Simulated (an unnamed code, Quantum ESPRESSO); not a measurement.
# HfPbO3 (Pm-3m): zone-centre phonons, part 3 of 3

Wanted: the vibrations of HfPbO3 (Pm-3m) at Γ, by two programs.

Quantum ESPRESSO 7.5; DFT LDA, scalar-relativistic, plane waves, GBRV ultrasoft pseudopotentials.

So far, highest optical zone-centre mode (no LO-TO term) (cm⁻¹): step 6 (zone-centre analysis) 604. The relaxed cell has a = 4.079 Å (conventional setting).

### Step 8. Sum rules set otherwise (asr no)

Without the rule the raw error of the acoustic modes shows.

dynmat.in reads:

```
&INPUT
  fildyn = 'g.dyn'
  asr    = 'no'
  fileig = 'dynmat.eig'
  lperm  = .true.
/
```

The run is started by

```bash
$ dynmat.x -in dynmat.in > dynmat.out
```

Output:

```text
[banner, memory and clock lines left out]
Program DYNMAT v.7.5

     Reading Dynamical Matrix from file g.dyn
     ...Force constants read
     ...epsilon and Z* read
     A direction for q was not specified:TO-LO splitting will be absent

     Polarizability (A^3 units)
     multiply by 0.343429 for Clausius-Mossotti correction
        30.971077    0.000000    0.000000
         0.000000   30.971077    0.000000
         0.000000    0.000000   30.971077

     IR activities are in (D/A)^2/amu units

# mode   [cm-1]    [THz]      IR
    1   -124.79   -3.7411   22.8682
    2   -124.79   -3.7411   22.8682
    3   -124.79   -3.7411   22.8682
    4     -7.38   -0.2212    0.0000
    5     -7.38   -0.2212    0.0000
    6     -7.38   -0.2212    0.0000
    7     97.94    2.9361    0.0000
    8     97.94    2.9361    0.0000
    9     97.94    2.9361    0.0000
   10    143.72    4.3087   10.7409
   11    143.72    4.3087   10.7409
   12    143.72    4.3087   10.7409
   13    604.12   18.1110   21.1030
   14    604.12   18.1110   21.1030
   15    604.12   18.1110   21.1030

Electronic dielectric permittivity tensor (relative, adimensional)
         6.735421    0.000000    0.000000
         0.000000    6.735421    0.000000
         0.000000    0.000000    6.735421

 ... with zone-center polar mode contributions
        24.895769    0.000000    0.000000
         0.000000   24.895769   -0.000000
         0.000000   -0.000000   24.895769

[end of the log left out, with the tail of the file of modes that dynmat.x writes under the same name]
```

Numbers from this step:

- highest optical zone-centre mode (no LO-TO term): 604.1 cm⁻¹
- lowest optical zone-centre mode: -124.8 cm⁻¹

Zone-centre frequencies as printed; negative means imaginary. Modes:

| mode | frequency (cm⁻¹) |
| --- | --- |
| 1 | -124.8 |
| 2 | -124.8 |
| 3 | -124.8 |
| 4 | -7.38 |
| 5 | -7.38 |
| 6 | -7.38 |
| 7 | 97.94 |
| 8 | 97.94 |
| 9 | 97.94 |
| 10 | 143.7 |
| 11 | 143.7 |
| 12 | 143.7 |
| 13 | 604.1 |
| 14 | 604.1 |
| 15 | 604.1 |

Against the first rule no mode moves by more than 7.4 cm⁻¹.

### Step 9. The LO-TO splitting (1 0 0)

A longitudinal polar mode sets up a macroscopic field that stiffens it; the term hangs on the direction from which q goes to zero.

dynmat.in reads:

```
&INPUT
  fildyn = 'g.dyn'
  asr    = 'simple'
  fileig = 'dynmat.eig'
  q(1)   = 1.0
  q(2)   = 0.0
  q(3)   = 0.0
/
```

The run is started by

```bash
$ dynmat.x -in dynmat.in > dynmat.out
```

Output:

```text
[banner, memory and clock lines left out]
Program DYNMAT v.7.5

     Reading Dynamical Matrix from file g.dyn
     ...Force constants read
     ...epsilon and Z* read

     Polarizability (A^3 units)
     multiply by 0.343429 for Clausius-Mossotti correction
        30.971077    0.000000    0.000000
         0.000000   30.971077    0.000000
         0.000000    0.000000   30.971077

     IR activities are in (D/A)^2/amu units

# mode   [cm-1]    [THz]      IR
    1   -124.19   -3.7232   22.7427
    2   -124.19   -3.7232   22.7427
    3     -0.00   -0.0000    0.0000
    4      0.00    0.0000    0.0000
    5      0.00    0.0000    0.0000
    6     81.07    2.4303    0.4553
    7     99.05    2.9695    0.0000
    8     99.05    2.9695    0.0000
    9     99.05    2.9695    0.0000
   10    144.04    4.3181   10.7860
   11    144.04    4.3181   10.7860
   12    334.24   10.0202   15.1136
   13    604.29   18.1161   21.0756
   14    604.29   18.1161   21.0756
   15    712.05   21.3466   39.0353

[end of the log left out, with the tail of the file of modes that dynmat.x writes under the same name]
```

This step gave:

* highest mode moved by the LO-TO term: 712.0 cm⁻¹

Zone-centre frequencies as printed; negative means imaginary. Modes:

| mode | frequency (cm⁻¹) |
| --- | --- |
| 1 | -124.2 |
| 2 | -124.2 |
| 3 | 0 |
| 4 | 0 |
| 5 | 0 |
| 6 | 81.07 |
| 7 | 99.05 |
| 8 | 99.05 |
| 9 | 99.05 |
| 10 | 144 |
| 11 | 144 |
| 12 | 334.2 |
| 13 | 604.3 |
| 14 | 604.3 |
| 15 | 712 |

The field moves 3 modes; the highest of them now lies at 712 cm⁻¹, where the highest that moved away lay at 604.

### Step 10. A second program

The same cell goes through another code, with its own cutoff. The potentials differ. Its k mesh is centred on Γ.

This step: DFT LDA, scalar-relativistic, plane waves, PseudoDojo norm-conserving pseudopotentials (unnamed code).

input.yaml reads:

```yaml
crystal:
  lattice:
    - [4.0788114384, 0.0, 0.0]
    - [0.0, 4.0788114384, 0.0]
    - [0.0, 0.0, 4.0788114384]
  atoms:
    - { symbol: Hf, position: [0.5, 0.5, 0.5] }
    - { symbol: Pb, position: [0.0, 0.0, 0.0] }
    - { symbol: O, position: [0.0, 0.5, 0.5] }
    - { symbol: O, position: [0.5, 0.0, 0.5] }
    - { symbol: O, position: [0.5, 0.5, 0.0] }
kpoints:
  mp_grid: { grid: [6, 6, 6] }
hamiltonian:
  xc: lda
  pseudopotentials: { kind: nc, accuracy: standard }
scf:
  occupations: { method: fixed }
output:
  eigenvalues: true
phonons:
  method: dfpt
  dielectric: true
  rigid_motions: translations
```

The run is started by

```bash
$ dft run input.yaml --threads 4 --pin off --max-ram 8192MiB --backend cpu --events-out ev --progress --plain --runs-dir out
```

Output:

```text
Engine: dft, aarch64-unknown-linux-gnu
Pseudopotentials: kind: nc
Pseudopotential: Hf, nc, valence charge 12, recommended cutoff 789.130201 eV (normal), Hf.nc.paw (PseudoDojo's, or run here from an input of PseudoDojo's; its table is named by hamiltonian.pseudopotentials.accuracy)
Pseudopotential: Pb, nc, valence charge 14, recommended cutoff 761.918815 eV (normal), Pb.nc.paw (PseudoDojo's, or run here from an input of PseudoDojo's; its table is named by hamiltonian.pseudopotentials.accuracy)
Pseudopotential: O, nc, valence charge 6, recommended cutoff 1142.878222 eV (normal), O.nc.paw (PseudoDojo's, or run here from an input of PseudoDojo's; its table is named by hamiltonian.pseudopotentials.accuracy)
Functional definition: SPW92
  exchange = slater_x
  correlation = pw_c
Crystal: 5 atoms, lattice volume = 67.858 Å³
Basis set: ecut = 1142.878222 eV, 6031 PW (Γ), exchange–correlation on 90×90×90 points (8 copies of the dense FFT grid, shifted against one another)
Bands: 27, of which v1, the nominal top of the filled ones, is band 22 counted from 1 (21 counted from 0)
Symmetry: 48 space group operations
k-points: 80 of 216 (irreducible under 2 space group operations, time reversal used)
Non-local potential: Hf, projectors of the file, l = 0: 2, l = 1: 2, l = 2: 2, l = 3: 2
Non-local potential: Pb, projectors of the file, l = 0: 2, l = 1: 2, l = 2: 2
Non-local potential: O, projectors of the file, l = 0: 2, l = 1: 2, l = 2: 1
Initial density: superposition of atomic densities (chi_scale 0.1, normalization cell, long waves kept (reshape's long-wave potential 0.00 eV rms))
Initial wavefunctions: pseudopotential atomic-orbital guess
Functional: x = slater, c = lda
SCF iter   1: F=—  HF=-4803.707204 eV  |F-HF|=—  |Δ(HF+E_count)|=         —  Δρ=6.26e-2  dr2=3.94e0  ethr=3.10e-3  ⟨swp⟩=5.7  Hψ=9110  notcnv=0  defer=214
preconditioner: auto → Resta (q_TF=auto, 2.538 Å⁻¹)  ε∞=4.9  [insulator: Δε(μ)=3.282 eV  Ē_g=13.630 eV  n_scr=18 (ndim 8)  ℏωp=27.0 eV  f_vac=0.000  ε∞_Penn≈4.9]
SCF iter   2: F=—  HF=-4802.589296 eV  |F-HF|=—  |Δ(HF+E_count)|=    1.12e0  Δρ=3.55e-2  dr2=1.09e0  ethr=3.10e-3  ⟨swp⟩=2.6  Hψ=4486  notcnv=0  defer=205
SCF iter   3: F=—  HF=-4802.195890 eV  |F-HF|=—  |Δ(HF+E_count)|=   3.93e-1  Δρ=1.71e-2  dr2=2.53e-1  ethr=2.48e-3  ⟨swp⟩=3.0  Hψ=4535  notcnv=0  defer=205
SCF iter   4: F=—  HF=-4802.123921 eV  |F-HF|=—  |Δ(HF+E_count)|=   7.20e-2  Δρ=3.63e-3  dr2=4.73e-3  ethr=5.75e-4  ⟨swp⟩=2.8  Hψ=4020  notcnv=0  defer=232
SCF iter   5: F=—  HF=-4802.122376 eV  |F-HF|=—  |Δ(HF+E_count)|=   1.55e-3  Δρ=1.16e-3  dr2=8.39e-4  ethr=1.07e-5  ⟨swp⟩=3.0  Hψ=6015  notcnv=0  defer=229
SCF iter   6: F=—  HF=-4802.122176 eV  |F-HF|=—  |Δ(HF+E_count)|=   2.00e-4  Δρ=2.83e-4  dr2=3.84e-5  ethr=1.91e-6  ⟨swp⟩=2.1  Hψ=3007  notcnv=0  defer=228
SCF iter   7: F=—  HF=-4802.122173 eV  |F-HF|=—  |Δ(HF+E_count)|=   3.40e-6  Δρ=4.40e-5  dr2=1.09e-6  ethr=8.73e-8  ⟨swp⟩=2.6  Hψ=3668  notcnv=0  defer=225
SCF iter   8: F=—  HF=-4802.122118 eV  |F-HF|=—  |Δ(HF+E_count)|=   5.44e-5  Δρ=1.24e-5  dr2=6.23e-8  ethr=2.48e-9  ⟨swp⟩=3.1  Hψ=4156  notcnv=0  defer=222
SCF iter   9: F=—  HF=-4802.122118 eV  |F-HF|=—  |Δ(HF+E_count)|=   1.50e-8  Δρ=1.63e-6  dr2=1.07e-9  ethr=1.42e-10  ⟨swp⟩=2.1  Hψ=3667  notcnv=0  defer=221
SCF iter  10: F=-4802.122118 eV  HF=-4802.122118 eV  |F-HF|=6.37e-12  |Δ(HF+E_count)|=  1.41e-10  Δρ=2.49e-7  dr2=2.20e-11  ethr=1.00e-12  ⟨swp⟩=18.6  Hψ=20091  notcnv=0
SCF 1 converged in 10 iterations: F = -4802.122118 eV  dr2 = 2.20e-11
DFPT response loops at Γ: preconditioner auto → none (the input reference at scf.mixing.eps_inf says where Resta's filter doesn't serve); β = 0.50; Broyden in place of MSR1
── the response to a field inside a basis, on 6×6×6 k-points: an SCF that follows is theirs, and a resumed run solves both again ──
Bands: 23, of which v1, the nominal top of the filled ones, is band 22 counted from 1 (21 counted from 0)
k-points: 10 of 216
Initial density: handed on by an earlier stage of this run
Initial wavefunctions: pseudopotential atomic-orbital guess (no wavefunctions were taken with the density)
Eigensolver: Dense (10 Hₖ)
SCF iter   1: F=—  HF=-4802.106683 eV  |F-HF|=—  |Δ(HF+E_count)|=         —  Δρ=1.82e-4  dr2=2.16e-6  ethr=1.00e-1
preconditioner: auto → Resta (q_TF=auto, 2.538 Å⁻¹)  ε∞=4.8  [insulator: Δε(μ)=3.120 eV  Ē_g=15.084 eV  n_scr=18 (ndim 8)  ℏωp=29.2 eV  f_vac=0.000  ε∞_Penn≈4.8]
SCF iter   2: F=—  HF=-4802.106684 eV  |F-HF|=—  |Δ(HF+E_count)|=   1.56e-6  Δρ=9.46e-5  dr2=5.73e-7  ethr=4.92e-9
SCF iter   3: F=-4802.106685 eV  HF=-4802.106685 eV  |F-HF|=6.06e-8  |Δ(HF+E_count)|=   6.20e-7  Δρ=1.19e-5  dr2=7.52e-8  ethr=1.30e-9
SCF 1 converged in 3 iterations: F = -4802.106685 eV  dr2 = 7.52e-8
DFPT response loops at Γ: mixed as the last ones told, above
WARN: field response: ε∞ stands inside a basis, on 6×6×6 points; the force constants stand on the 6×6×6 k-mesh, whose period is 11.30 times the interband length at k = (0.0000, 0.0000, -0.5000), direct gap 2.406 eV, under 14: take them and everything formed from them as unconverged, and compare with a denser kpoints.mp_grid
SCF converged after 10 iterations
Free energy (F): -4802.122118 eV
Harris-Foulkes:  -4802.122118 eV  (|F-HF|=6.37e-12)
Internal energy: -4802.122118 eV  (E = F + TS)
E sigma→0 (E₀):  -4802.122118 eV
Fermi energy:    10.212136 eV
--- Per-component energies (eV) ---
  E_band       = -142.676361
  E_kinetic    = 2240.256313
  E_local      = -2517.137824  (includes V_loc(G=0)·N_el)
  E_nonlocal   = -537.959015
  E_hartree    = 806.549785
  E_xc         = -1260.975015
  E_vxc        = -940.935462  (∫ρ·V_xc dr)
  E_ewald      = -3532.856361
  E_smearing   = -0.000000  (= −TS)
  E_closure    = 0.000000  (closes the sum)
  Σ components = -4802.122118   (vs F -4802.122118, Δ=0.00e0)
--- Band table (eV; the first three rows and the last of 80) ---
  k-point 0: bands = [... 18 lower, 9.0807, 9.7524, 9.7524, 9.7524, 14.3886, 14.3886, 14.3886, 16.9009, ... 1 higher]
  k-point 1: bands = [... 18 lower, 9.0145, 9.1484, 9.6995, 9.6995, 14.4031, 14.9316, 14.9316, 15.5431, ... 1 higher]
  k-point 2: bands = [... 18 lower, 8.8881, 9.5195, 9.6908, 9.6908, 13.6558, 14.4326, 15.5402, 15.5402, ... 1 higher]
  k-point 79: bands = [... 18 lower, 6.0986, 10.1046, 10.1046, 10.1046, 16.1132, 16.1132, 16.1132, 18.5189, ... 1 higher]
--- Phonons (Γ-DFPT): 4 representative perturbations + reference, on 80 of 216 k-points (Σ response iterations 12) ---
  k mesh reduced under 2 symmetry operations, with k and −k counted as one. Each operation leaves every solved perturbation unchanged. A smaller set is not considered because the run solves the response to a homogeneous field
  ASR residual: 1.475e-4 → 0.000e0 eV/Å²; symmetrization residual: 4.403e-6 eV/Å²
  ASR residual per site (eV/Å²): 1.48e-4 1.32e-4 3.45e-5 3.45e-5 3.45e-5
  Γ frequencies (cm⁻¹): -119.02 -119.02 -119.02 0.00 0.00 0.00 115.91 115.91 115.91 146.30 146.30 146.30 579.88 579.88 579.88
  ε∞ (high-frequency dielectric tensor):
        6.645075     0.000000     0.000000
        0.000000     6.645075     0.000000
        0.000000     0.000000     6.645075
  softest optical mode at Γ: -119.02 cm⁻¹; the repairs (sum rule, projections) moved no ω² at Γ by more than (1.31 cm⁻¹)²
  Born effective charges Z* (e; rows j = field, columns β = displacement):
    site 0:
         5.69043    0.00000    0.00000
         0.00000    5.69043    0.00000
        -0.00000   -0.00000    5.69043
    site 1:
         3.91203    0.00000   -0.00000
        -0.00000    3.91203    0.00000
        -0.00000   -0.00000    3.91203
    site 2:
        -4.58809   -0.00000    0.00000
        -0.00000   -2.50719    0.00000
        -0.00000   -0.00000   -2.50719
    site 3:
        -2.50719    0.00000    0.00000
         0.00000   -4.58809    0.00000
         0.00000    0.00000   -2.50719
    site 4:
        -2.50719    0.00000    0.00000
        -0.00000   -2.50719    0.00000
        -0.00000   -0.00000   -4.58809
  Z* charge neutrality: 9.247e-3 e pre-enforcement
  solved inside a basis spanned on kpoints, on 6×6×6 k-points, its susceptibility summed on 10×10×10: ε∞ is read to err by 2.6e-2, Z* by 4.2e-2 e (field_mesh: kpoints solves on kpoints); Z* is corrected for what the basis lacks
  optical modes at Γ without the LO–TO term, one row a degenerate level:
      ω (cm⁻¹)  modes    IR ((D/Å)²/amu)
       -119.02      3            67.1621
        115.91      3             0.0000
        146.30      3            37.0225
        579.88      3            58.9363
  optical modes at Γ + LO–TO along q̂ = [1.0000, 0.0000, 0.0000]:
      ω (cm⁻¹)  modes    IR ((D/Å)²/amu)
       -119.02      2            44.7748
         79.72      1             0.4145
        115.91      3             0.0000
        146.30      2            24.6817
        341.46      1            14.5197
        579.88      2            39.2909
        691.18      1            39.4394
  optical modes at Γ + LO–TO along q̂ = [0.0000, 1.0000, 0.0000]:
      ω (cm⁻¹)  modes    IR ((D/Å)²/amu)
       -119.02      2            44.7748
         79.72      1             0.4145
        115.91      3             0.0000
        146.30      2            24.6817
        341.46      1            14.5197
        579.88      2            39.2909
        691.18      1            39.4394
  optical modes at Γ + LO–TO along q̂ = [0.0000, 0.0000, 1.0000]:
      ω (cm⁻¹)  modes    IR ((D/Å)²/amu)
       -119.02      2            44.7748
         79.72      1             0.4145
        115.91      3             0.0000
        146.30      2            24.6817
        341.46      1            14.5197
        579.88      2            39.2909
        691.18      1            39.4394
```

Run time: 2 min. Hardware: 4 threads; peak memory 2.5 GiB.

Numbers from this step:

- gap on the k-mesh: 2.406 eV
- sum-rule residual before enforcement: 1.48e-4 eV/Å²
- miss of the charge sum rule: 0.009247 e
- estimated error of the dielectric tensor: 0.02626
- estimated error of the Born charges: 0.04161 e
- highest optical zone-centre mode (no LO-TO term): 579.9 cm⁻¹
- lowest optical zone-centre mode: -119.0 cm⁻¹
- mean high-frequency dielectric constant: 6.645
- largest Born charge in size (third of the trace): 5.690 e
- highest mode moved by the LO-TO term: 691.2 cm⁻¹

Transverse modes; imaginary modes left out. Infrared lines, with heights relative to the strongest:

```
position (cm⁻¹)  label  IR intensity ((D/Å)²/amu), degenerate modes summed, relative
            116    T2u                                                           0.0
            146    T1u                                                            63
            580    T1u                                                           100
```

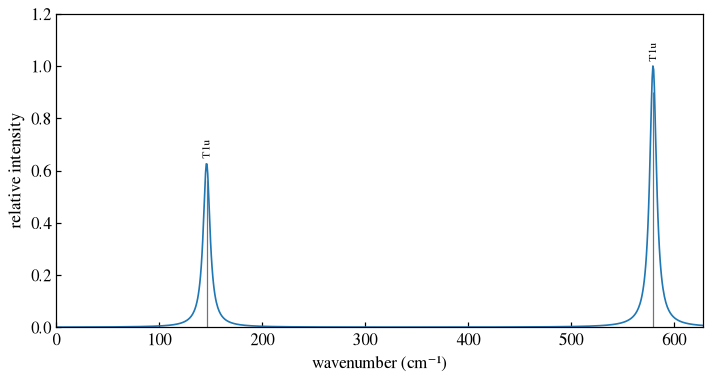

The infrared spectrum, broadened with Lorentzians of width 8 cm⁻¹; bars mark the lines.

The log warns that the force constants on this k mesh are to be taken as unconverged.

### Step 11. Side by side: QE GBRV and the unnamed code, PseudoDojo

Numbers from this step:

- root-mean-square difference: 15.1 cm⁻¹
- largest difference: 24.41 cm⁻¹

The 12 of 12 modes that differ most. Frequencies side by side:

```
q (reciprocal lattice)  mode  QE GBRV (cm⁻¹)  unnamed, PseudoDojo (cm⁻¹)
                 0 0 0     1          -124.2                       -119
                 0 0 0     2          -124.2                       -119
                 0 0 0     3          -124.2                       -119
                 0 0 0     7           99.05                      115.9
                 0 0 0     8           99.05                      115.9
                 0 0 0     9           99.05                      115.9
                 0 0 0    10             144                      146.3
                 0 0 0    11             144                      146.3
                 0 0 0    12             144                      146.3
                 0 0 0    13           604.3                      579.9
                 0 0 0    14           604.3                      579.9
                 0 0 0    15           604.3                      579.9
```

The two runs side by side. Further quantities:

```csv
quantity,QE GBRV,"unnamed code, PseudoDojo"
mean ε∞,6.735,6.645
"largest Born charge in size (e; the first before, the second after the charge sum rule)",5.681,5.69
summed IR intensity ((D/Å)²/amu),163.8,163.1
```

At the zone centre the largest difference (acoustic modes at Γ apart) is 4 % of the highest mode.

### Step 12. What came out

```
space group after relaxation                                           : Pm-3m
volume per atom                                                        : 13.6 Å³
gap on the k-mesh                                                      : 2.40 eV
highest optical zone-centre mode (no LO-TO term)                       : 604.3 cm⁻¹
lowest optical zone-centre mode                                        : -124.2 cm⁻¹
highest mode moved by the LO-TO term                                   : 712.0 cm⁻¹
mean high-frequency dielectric constant                                : 6.74
largest Born charge in size (third of the trace)                       : 5.68 e
imaginary optical modes at the zone centre (no q mesh in this session) : yes
largest difference from the unnamed code, PseudoDojo                             : 24.4 cm⁻¹
```

What this shows: At the LDA level the optical modes of HfPbO3 (Pm-3m) at the zone centre (no LO-TO term) run from 124i to 604 cm⁻¹, so the structure is a saddle point, with 3 modes beyond 10i cm⁻¹ there. Along the directions run, the highest mode that the macroscopic field moves lies at 712 cm⁻¹. Of the 12 optical modes, 9 are infrared active alone and 3 are silent. QE GBRV and the unnamed code, PseudoDojo differ by 15.1 cm⁻¹ in the root mean square and by 24.4 cm⁻¹ at most, 4.0 % of the highest mode compared (acoustic modes at Γ left out); the two use different potentials, and the cell was not relaxed for the second set. These are harmonic frequencies at zero temperature: anharmonic shifts and linewidths and thermal expansion are left out. Spin-orbit coupling is left out, which can matter for the heavy elements here. The LDA runs differ in the fit of the correlation energy, Perdew-Zunger in some and Perdew-Wang in others. The unnamed code's log warns that force constants on this k mesh are to be taken as unconverged, an error that the frequencies of both programs share. The structure comes from a database and need not be the phase that is stable at ambient conditions.

[Host names and launcher messages were left out of these logs when they were recorded.]

[Logs are printed without paths, hosts, clocks, repeated set-up lines and the standing remarks that a program may print on its own settings, such as how far it seeks lower states.]

[Hosts, paths, dates, database ids (printed as entryN), source tags and the programs' standing remarks are cut or masked in the printed files.]
